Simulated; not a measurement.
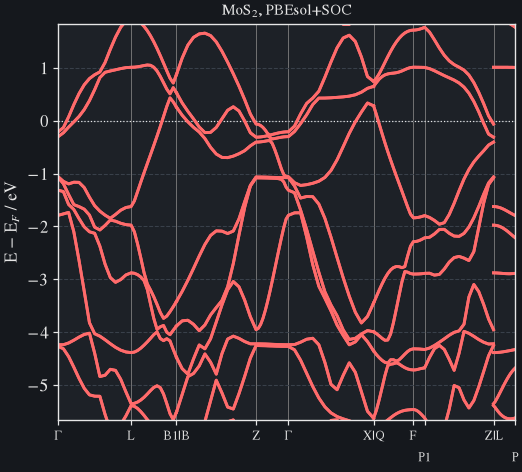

Band structure. Energies are counted from the Fermi level.

Question: What lattice type does the k path imply?

Answer: A rhombohedral lattice: the path Γ–L–B1|B–Z–Γ–X|Q–F–P1–Z|L–P runs through the special points of its Brillouin zone.

This input was run:

```yaml
crystal:
  lattice:
    - [1.5855, 0.9153888518, 6.1149966667]
    - [-1.5855, 0.9153888518, 6.1149966667]
    - [0.0, -1.8307777036, 6.1149966667]
  atoms:
    - { symbol: Mo, position: [0.0, 0.0, 0.0] }
    - { symbol: S, position: [0.25, 0.25, 0.25] }
    - { symbol: S, position: [0.75, 0.75, 0.75] }
hamiltonian:
  xc: pbesol
  pseudopotentials: { kind: paw_fr }
magnetization:
  noncollinear: true
  spin_orbit: true
kpoints:
  mp_grid: { grid: [10, 10, 10] }
  band_path:
    path:
      - [[0.0, 0.0, 0.0], [0.5, 0.0, 0.0], [0.5, 0.1816058731, -0.1816058731]]
      - [[0.8183941269, 0.5, 0.1816058731], [0.5, 0.5, 0.5], [0.0, 0.0, 0.0], [0.3408029366, 0.0, -0.3408029366]]
      - [[0.6591970634, 0.3408029366, 0.0], [0.5, 0.5, 0.0], [0.6591970634, 0.6591970634, 0.1816058731], [0.5, 0.5, 0.5]]
      - [[0.5, 0.0, 0.0], [0.8183941269, 0.3408029366, 0.3408029366]]
    npoints: 14
scf:
  occupations: { method: fermi_dirac, width: 0.05 }
  n_extra_bands: 7
output:
  forces: true
  stress: true
  eigenvalues: true
  fatbands: false
```

System: MoS2, space group R-3m (No. 166), 3 atoms in the primitive cell.

Computed with an electronic-structure code: PBEsol, built-in PAW, spin-orbit coupling, no magnetisation, 10×10×10 k mesh, 420 eV cutoff, Fermi-Dirac smearing of 0.05 eV.

Question: Does this material conduct, going by its bands?

Answer: A metal: 6 spinor bands cross the Fermi level along this path (the two partners of a degenerate pair count as two).

Question: Which levels at P1 lie nearest to the Fermi level?

Answer: At P1 the nearest levels lie 1.79 eV below and 1.01 eV above the Fermi level.

The cell's inner coordinates are idealised or old. The PAW data sets were made with another functional. The usual form of MoS2 is the layered 2H or 3R polytype. In reduced coordinates of the cell that was run, L is (0.5, 0, 0), B1 is (0.5, 0.182, −0.182), B is (0.818, 0.5, 0.182), Z is (0.5, 0.5, 0.5), X is (0.341, 0, −0.341), Q is (0.659, 0.341, 0), F is (0.5, 0.5, 0), P1 is (0.659, 0.659, 0.182) and P is (0.818, 0.341, 0.341).

Run time: the PBEsol band structure with spin-orbit coupling behind this (3 atoms in its input) took 47 s on 2 threads of Arm Neoverse V1, with a peak memory of 0.67 GiB. Command: `dft run input.yaml --threads 2 --pin off --max-ram 5632MiB --backend cpu --events-out ev --progress --plain --runs-dir out`. The host was shared, and the program was a development build.
